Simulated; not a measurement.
# Relaxation around P on the O site in Ac₂O₃

P on the O site in Ac₂O₃, a crystal with space group P3̄m1: neutral, in a supercell of 40 atoms whose total spin moment was set to 1 μB. The atoms were relaxed with r²SCAN.

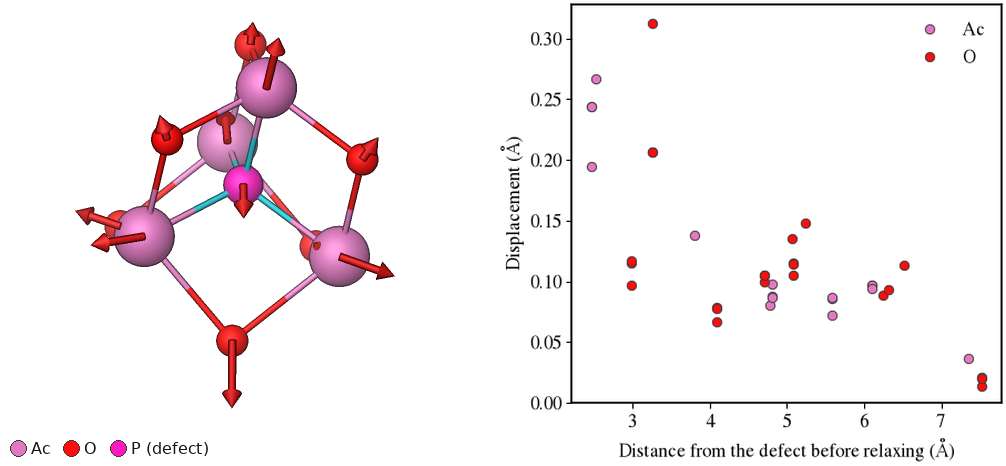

Left: the surroundings of the defect before relaxing, with arrows 5 times as long as the displacements. Right: how far each other atom moves.

The nearest neighbours of the P atom are four Ac. Their distance from it grows from 2.48 to 2.71 Å on average. P itself leaves the site's centre by 0.16 Å. The largest displacement of another atom is 0.31 Å; beyond 4.1 Å, half the shortest distance between a defect and its periodic image, no atom moves by more than 0.15 Å.

Measured cost: 15 min on 4 threads of Arm Neoverse V1, shared host (relaxation of atoms, r2SCAN, spin-polarised, Ac16PO23, 40 atoms, k-mesh 1×1×1, cutoff 500 eV).
